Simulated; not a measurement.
Single-point calculation of W9C2S18F4 (part 1 of 2)

The run: single-point calculation of W9C2S18F4 (slab, 33 atoms in the cell). Method and program: DFT PBE+D3(BJ), scalar-relativistic, plane waves, PAW, no spin polarisation.

The structure derives from an entry of the Crystallography Open Database. It belongs to a series of runs on one base structure; here: the whole at its places in the relaxed adsorbed structure. Figures and captions count atoms from 1; the log counts them from 0 in places.

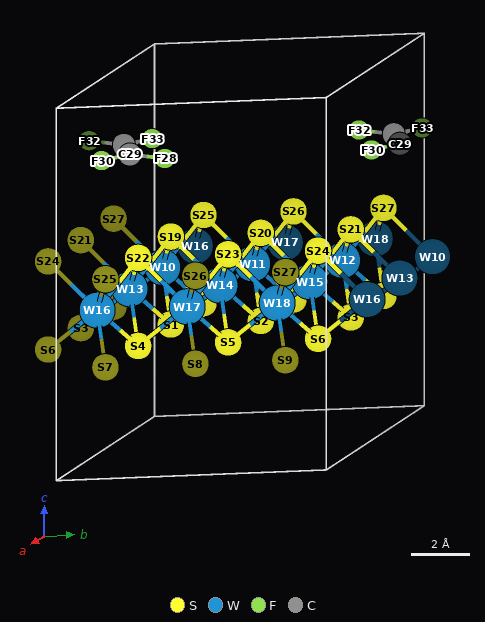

Fig. 1: The structure (ball-and-stick view of the cell of the calculation, with the vacuum cut short, seen slightly off an axis; neighbours outside the cell are drawn fainter; atoms are numbered from 1 in the order of the input). An atom can appear more than once, as a periodic image. Near neighbours in the periodic cell (some may lie outside the picture): S has 3 W at 2.41 Å; W has 6 S at 2.41 Å; F has 1 C at 1.33 Å; C has 1 C at 1.33 Å and 2 F at 1.33 Å.

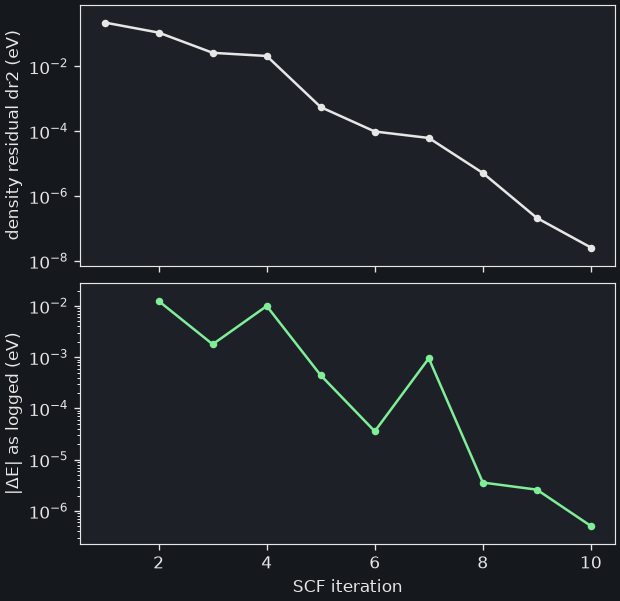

Fig. 2: Convergence of the self-consistent field: density residual dr2 and size of the energy change against the SCF iteration. The residual falls at every step.

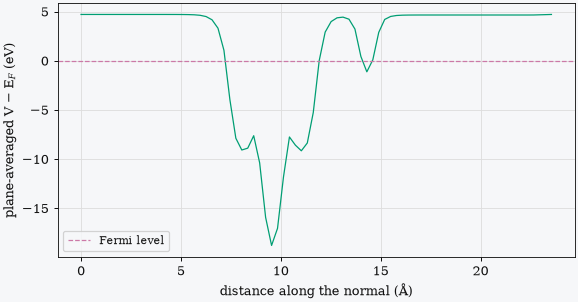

Fig. 3: Plane average of the electrostatic potential energy of an electron across the cell, from the Fermi level. The vacuum level lies 4.66 eV above the Fermi level on the upper side and 4.72 eV on the lower.

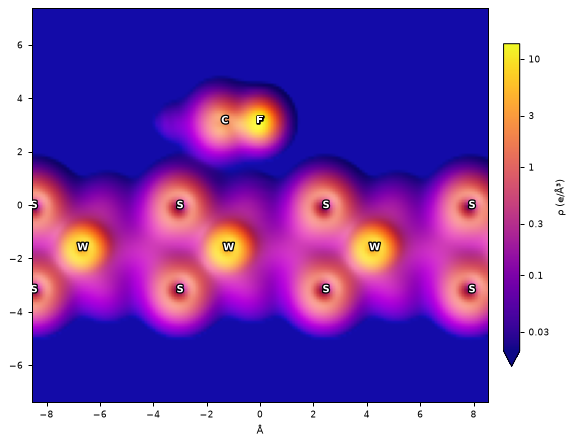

Fig. 4: Valence electron density on the (110) plane of the calculation cell, a cut from vacuum to vacuum. Atoms in the plane: S, W, C and F. C–F (1.33 Å): ρ at the midpoint is about 2.5 e/Å³. W–S (2.41 Å): ρ is about 0.63 e/Å³ halfway. The density dies away to nearly zero in the vacuum. Core electrons are frozen (PAW), so the fields are smoothed inside the atomic spheres.

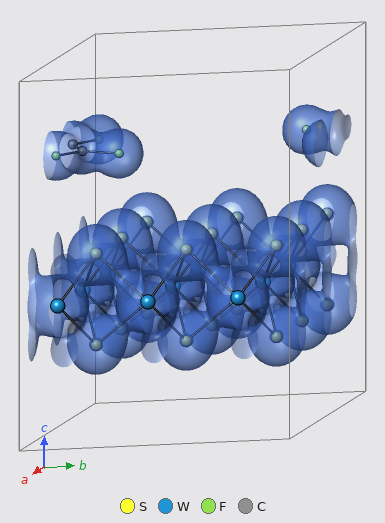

Fig. 5: Isosurface of the valence charge density (pseudo) at 0.5 e/Å³ (blue), seen slightly off an axis. Sticks mark near contacts. At this value the density is joined into sheets; it holds about 75 % of the electrons treated as valence (semicore included). On the grid the lowest density along these lines, outside the cores, is 2.2 e/Å³ (C–F, 1.33 Å), 2.4 e/Å³ (C–C, 1.33 Å) and 0.63 e/Å³ (W–S, 2.41 Å).

The input that produced these results follows, with the program's output.

## Input
```yaml
crystal:
  lattice:
    - [9.4716094029, 0.0, 0.0]
    - [-4.7358047015, 8.2026543577, 0.0]
    - [0.0, 0.0, 23.8473666289]
  atoms:
    - { symbol: S, position: [0.4444444444, 0.2222222222, 0.3354668095] }
    - { symbol: S, position: [0.4444444444, 0.5555555556, 0.3354668095] }
    - { symbol: S, position: [0.4444444444, 0.8888888889, 0.3354668095] }
    - { symbol: S, position: [0.7777777778, 0.2222222222, 0.3354668095] }
    - { symbol: S, position: [0.7777777778, 0.5555555556, 0.3354668095] }
    - { symbol: S, position: [0.7777777778, 0.8888888889, 0.3354668095] }
    - { symbol: S, position: [0.1111111111, 0.2222222222, 0.3354668095] }
    - { symbol: S, position: [0.1111111111, 0.5555555556, 0.3354668095] }
    - { symbol: S, position: [0.1111111111, 0.8888888889, 0.3354668095] }
    - { symbol: W, position: [0.2221564315, 0.1111029104, 0.4015772263] }
    - { symbol: W, position: [0.2222140805, 0.4444444502, 0.4016229389] }
    - { symbol: W, position: [0.2221831447, 0.7777353546, 0.4015850234] }
    - { symbol: W, position: [0.5555736448, 0.1111335737, 0.4015639577] }
    - { symbol: W, position: [0.5556160933, 0.4445401449, 0.4015748378] }
    - { symbol: W, position: [0.5555849424, 0.7777312818, 0.4015863941] }
    - { symbol: W, position: [0.8889121072, 0.1110840805, 0.4016130172] }
    - { symbol: W, position: [0.8888819213, 0.4444839829, 0.4016136539] }
    - { symbol: W, position: [0.8888602016, 0.7777650083, 0.4016137541] }
    - { symbol: S, position: [0.4444237729, 0.222356037, 0.4675580487] }
    - { symbol: S, position: [0.444477328, 0.5555507335, 0.4677544808] }
    - { symbol: S, position: [0.4444464709, 0.8888065171, 0.4675975791] }
    - { symbol: S, position: [0.7778380574, 0.2222445407, 0.4676923938] }
    - { symbol: S, position: [0.7777395564, 0.5555454606, 0.4677687757] }
    - { symbol: S, position: [0.7777424778, 0.8888777689, 0.4677656437] }
    - { symbol: S, position: [0.111142752, 0.2221915916, 0.4677694063] }
    - { symbol: S, position: [0.1111160676, 0.5556058628, 0.4677667396] }
    - { symbol: S, position: [0.1111076251, 0.8888896757, 0.4676972427] }
    - { symbol: F, position: [0.6156806682, 0.2619486932, 0.6007136931] }
    - { symbol: C, position: [0.526936478, 0.100552456, 0.6008202766] }
    - { symbol: F, position: [0.6158395328, 0.0280802066, 0.6013448885] }
    - { symbol: C, position: [0.364381684, 0.0191728458, 0.6007214811] }
    - { symbol: F, position: [0.2756304196, -0.1422061134, 0.6011367595] }
    - { symbol: F, position: [0.2754597634, 0.0916384029, 0.6005090865] }
basis:
  ecutwfc: 420
kpoints:
  mp_grid: { grid: [2, 2, 1] }
hamiltonian:
  xc: pbe
  dispersion: d3bj
scf:
  occupations: { method: gaussian, width: 0.05 }
output:
  forces: true
  eigenvalues: true
  write_density: true
  volumetric_format: npy
efield:
  axis: 3
  dipole_correction: true
  ramp_width: 0.04
```

Launch command:
```bash
dft run input.yaml --threads 4 --pin off --max-ram 10240MiB --backend cpu --events-out ev --progress --plain --runs-dir out
```

## What the program printed
```
Engine: dft, x86_64-unknown-linux-gnu
Pseudopotentials: kind: paw
Pseudopotential: S, paw, valence charge 6, recommended cutoff 420 eV (normal), S.paw
Pseudopotential: W, paw, valence charge 14, recommended cutoff 420 eV (normal), W.paw
Pseudopotential: F, paw, valence charge 7, recommended cutoff 420 eV (normal), F.paw
Pseudopotential: C, paw, valence charge 4, recommended cutoff 420 eV (normal), C.paw
Functional definition: PBE
  parameter kappa = 0.804
  parameter beta = 0.06672455060314922
  exchange = pbe_x(kappa = kappa, mu = beta*pi^2/3)
  correlation = pbe_c(beta = beta)
Crystal: 33 atoms, lattice volume = 1852.758 Å³
Basis set: ecut = 420 eV, 36139 PW (Γ), exchange–correlation on 128×128×320 points (8 copies of the dense FFT grid, shifted against one another)
Bands: 168, of which v1, the nominal top of the filled ones, is band 135 counted from 1 (134 counted from 0)
Symmetry: 1 space group operations
Space group: P1 (ITA 1), of the structure as read, at distance tolerance 1.2e-4 Å
k-points: 4
Non-local potential: S, projectors of the file, l = 0: 2, l = 1: 2, l = 2: 2
Non-local potential: W, projectors of the file, l = 0: 3, l = 1: 2, l = 2: 2, l = 3: 1
Non-local potential: F, projectors of the file, l = 0: 2, l = 1: 2, l = 2: 1
Non-local potential: C, projectors of the file, l = 0: 2, l = 1: 2, l = 2: 1
PAW form: soft (Blöchl's): semilocal exchange-correlation on the pseudo side does not see the compensation charge
PAW one-centre angular grid: S, 110 points (default); XC on 64 Gauss nodes
PAW one-centre angular grid: W, 590 points (default); XC on 64 Gauss nodes
PAW one-centre angular grid: F, 110 points (default); XC on 64 Gauss nodes
PAW one-centre angular grid: C, 110 points (default); XC on 64 Gauss nodes
Initial density: superposition of atomic densities (neutral atoms: chi_scale 0, normalization atom), corrected by the library's trained network
Initial wavefunctions: pseudopotential atomic-orbital guess
Functional: x = pbe(κ = 0.804, μ = 0.2195149727645171), c = pbe(β = 0.06672455060314922)
SCF iter   1: F=—  HF=-113462.856428 eV  |F-HF|=—  |Δ(HF+E_count)|=         —  Δρ=3.24e-3  dr2=2.27e-1  ethr=1.77e-3  p=0.112 e·Å  D=1.10e-2 V/Å  ΔV_dip=-0.26 eV  dr2_dipole=1.12e-2  V_vac-E_F(+/−)=4.78/5.04 eV  ⟨swp⟩=8.5  Hψ=3294  notcnv=0  defer=5
efield: sawtooth ramp at fractional position 0.9484 (placed from the atoms, in the widest stretch of the axis that holds none; the zero of the levels goes with the place), width 0.0400; the density the first Hamiltonian is built on has a dipole p = 0.112 e·Å; the dipole correction subtracts the counter field D = 1.10e-2 V/Å, which shifts the + side's vacuum level by -0.26 eV against the − side's; the planar-averaged density in the ramp window peaks in size at 1.9e-5 e/Å³
preconditioner: auto → Resta (q_TF=auto, 1.979 Å⁻¹)  ε∞=2.8  [insulator: Δε(μ)=1.934 eV  Ē_g=8.937 eV  σ=0.050 eV  W_gap=1.00  n_scr=212 (ndim 8)  ℏωp=11.9 eV  f_vac=0.674  D(μ)=0.00/eV (n_scr^D=0)  ε∞_Penn≈2.8  vacuum switching on, ρ_ref=5.8e-3 e/Å³]
SCF iter   2: F=—  HF=-113462.868941 eV  |F-HF|=—  |Δ(HF+E_count)|=   1.25e-2  Δρ=1.88e-3  dr2=1.11e-1  ethr=8.40e-5  p=0.033 e·Å  D=3.18e-3 V/Å  ΔV_dip=-0.08 eV  dr2_dipole=3.72e-3  V_vac-E_F(+/−)=4.68/4.76 eV  ⟨swp⟩=2.2  Hψ=1181  notcnv=0  defer=112
SCF iter   3: F=—  HF=-113462.870729 eV  |F-HF|=—  |Δ(HF+E_count)|=   1.79e-3  Δρ=1.10e-3  dr2=2.64e-2  ethr=4.10e-5  p=0.072 e·Å  D=7.00e-3 V/Å  ΔV_dip=-0.17 eV  dr2_dipole=3.73e-3  V_vac-E_F(+/−)=4.67/4.84 eV  ⟨swp⟩=2.0  Hψ=857  notcnv=0  defer=112
SCF iter   4: F=—  HF=-113462.880719 eV  |F-HF|=—  |Δ(HF+E_count)|=   9.99e-3  Δρ=6.45e-4  dr2=2.11e-2  ethr=9.78e-6  p=0.024 e·Å  D=2.35e-3 V/Å  ΔV_dip=-0.06 eV  dr2_dipole=1.34e-3  V_vac-E_F(+/−)=4.70/4.76 eV  ⟨swp⟩=2.0  Hψ=831  notcnv=0  defer=112
SCF iter   5: F=—  HF=-113462.880275 eV  |F-HF|=—  |Δ(HF+E_count)|=   4.44e-4  Δρ=1.59e-4  dr2=5.57e-4  ethr=7.83e-6  p=0.031 e·Å  D=3.01e-3 V/Å  ΔV_dip=-0.07 eV  dr2_dipole=2.94e-7  V_vac-E_F(+/−)=4.66/4.73 eV  ⟨swp⟩=2.0  Hψ=934  notcnv=0  defer=112
SCF iter   6: F=—  HF=-113462.880239 eV  |F-HF|=—  |Δ(HF+E_count)|=   3.59e-5  Δρ=4.94e-5  dr2=9.87e-5  ethr=2.06e-7  p=0.027 e·Å  D=2.64e-3 V/Å  ΔV_dip=-0.06 eV  dr2_dipole=1.86e-7  V_vac-E_F(+/−)=4.66/4.72 eV  ⟨swp⟩=2.2  Hψ=942  notcnv=0  defer=112
SCF iter   7: F=—  HF=-113462.881191 eV  |F-HF|=—  |Δ(HF+E_count)|=   9.52e-4  Δρ=3.05e-5  dr2=6.24e-5  ethr=3.65e-8  p=0.024 e·Å  D=2.38e-3 V/Å  ΔV_dip=-0.06 eV  dr2_dipole=8.63e-7  V_vac-E_F(+/−)=4.66/4.72 eV  ⟨swp⟩=2.0  Hψ=920  notcnv=0  defer=112
SCF iter   8: F=—  HF=-113462.881188 eV  |F-HF|=—  |Δ(HF+E_count)|=   3.59e-6  Δρ=1.40e-5  dr2=5.19e-6  ethr=2.31e-8  p=0.024 e·Å  D=2.38e-3 V/Å  ΔV_dip=-0.06 eV  dr2_dipole=1.96e-7  V_vac-E_F(+/−)=4.66/4.72 eV  ⟨swp⟩=2.0  Hψ=830  notcnv=0  defer=112
SCF iter   9: F=—  HF=-113462.881190 eV  |F-HF|=—  |Δ(HF+E_count)|=   2.61e-6  Δρ=4.60e-6  dr2=2.13e-7  ethr=1.92e-9  p=0.024 e·Å  D=2.35e-3 V/Å  ΔV_dip=-0.06 eV  dr2_dipole=1.11e-9  V_vac-E_F(+/−)=4.66/4.72 eV  ⟨swp⟩=2.2  Hψ=892  notcnv=0  defer=112
SCF iter  10: F=-113462.881191 eV  HF=-113462.881191 eV  |F-HF|=5.27e-8  |Δ(HF+E_count)|=   5.10e-7  Δρ=1.18e-6  dr2=2.61e-8  ethr=3.70e-11  p=0.024 e·Å  D=2.34e-3 V/Å  ΔV_dip=-0.06 eV  dr2_dipole=7.21e-11  V_vac-E_F(+/−)=4.66/4.72 eV  ⟨swp⟩=17.5  Hψ=3944  notcnv=0
SCF 1 converged in 10 iterations: F = -113462.881191 eV  dr2 = 2.61e-8
  greatest PAW one-centre occupation: 1.000 electrons in one spin orbital (limit 2), on the W atom at site 10 (counted from 0), in its partial waves of l = 0
SCF converged after 10 iterations
Free energy (F): -113462.881191 eV
Harris-Foulkes:  -113462.881191 eV  (|F-HF|=5.27e-8)
Internal energy: -113462.881191 eV  (E = F + TS)
E sigma→0 (E₀):  -113462.881191 eV
Fermi energy:    -0.054485 eV
Dipole field:    D = 0.002333 V/Å  (p = 0.023891 e·Å, saw-weighted, corrected)
Work function:   Φ+ = 4.6599 eV   Φ− = 4.7156 eV
Levels:          The Fermi level and band energies are counted from a zero that moves with the ramp; work functions are not
--- Per-component energies (eV) ---
  E_band       = -4959.636455
  E_kinetic    = 6998.940469
  E_local      = -199005.640179  (includes V_loc(G=0)·N_el)
  E_nonlocal   = 862.153832
  E_hartree    = 95966.395567
  E_xc         = -4568.871234
  E_vxc        = -4255.601506  (∫ρ·V_xc dr)
  E_paw        = -88868.258482  (= ΣΔE_a)
  E_vpaw       = -1492.885826  (= ΣTr[D̂ρ^β])
  E_aug_tail   = 0.007644  (compensation charges beyond the density's cutoff)
  E_efield     = 0.000028  (sawtooth field / dipole correction)
  E_vefield    = 0.604640  (∫n·V_field dr)
  E_ewald      = 75161.175276
  E_disp       = -8.784111  (pairwise vdW)
  E_smearing   = -0.000000  (= −TS)
  E_closure    = 0.000000  (closes the sum)
  Σ components = -113462.881191   (vs F -113462.881191, Δ=0.00e0)
```

Time and hardware: the PBE+D3(BJ) single point behind this (33 atoms in its input) took 9.9 s on 4 threads of AMD EPYC 9R45 (Zen 5), with a peak memory of 5.7 GiB. The host was shared, and the program was a development build.
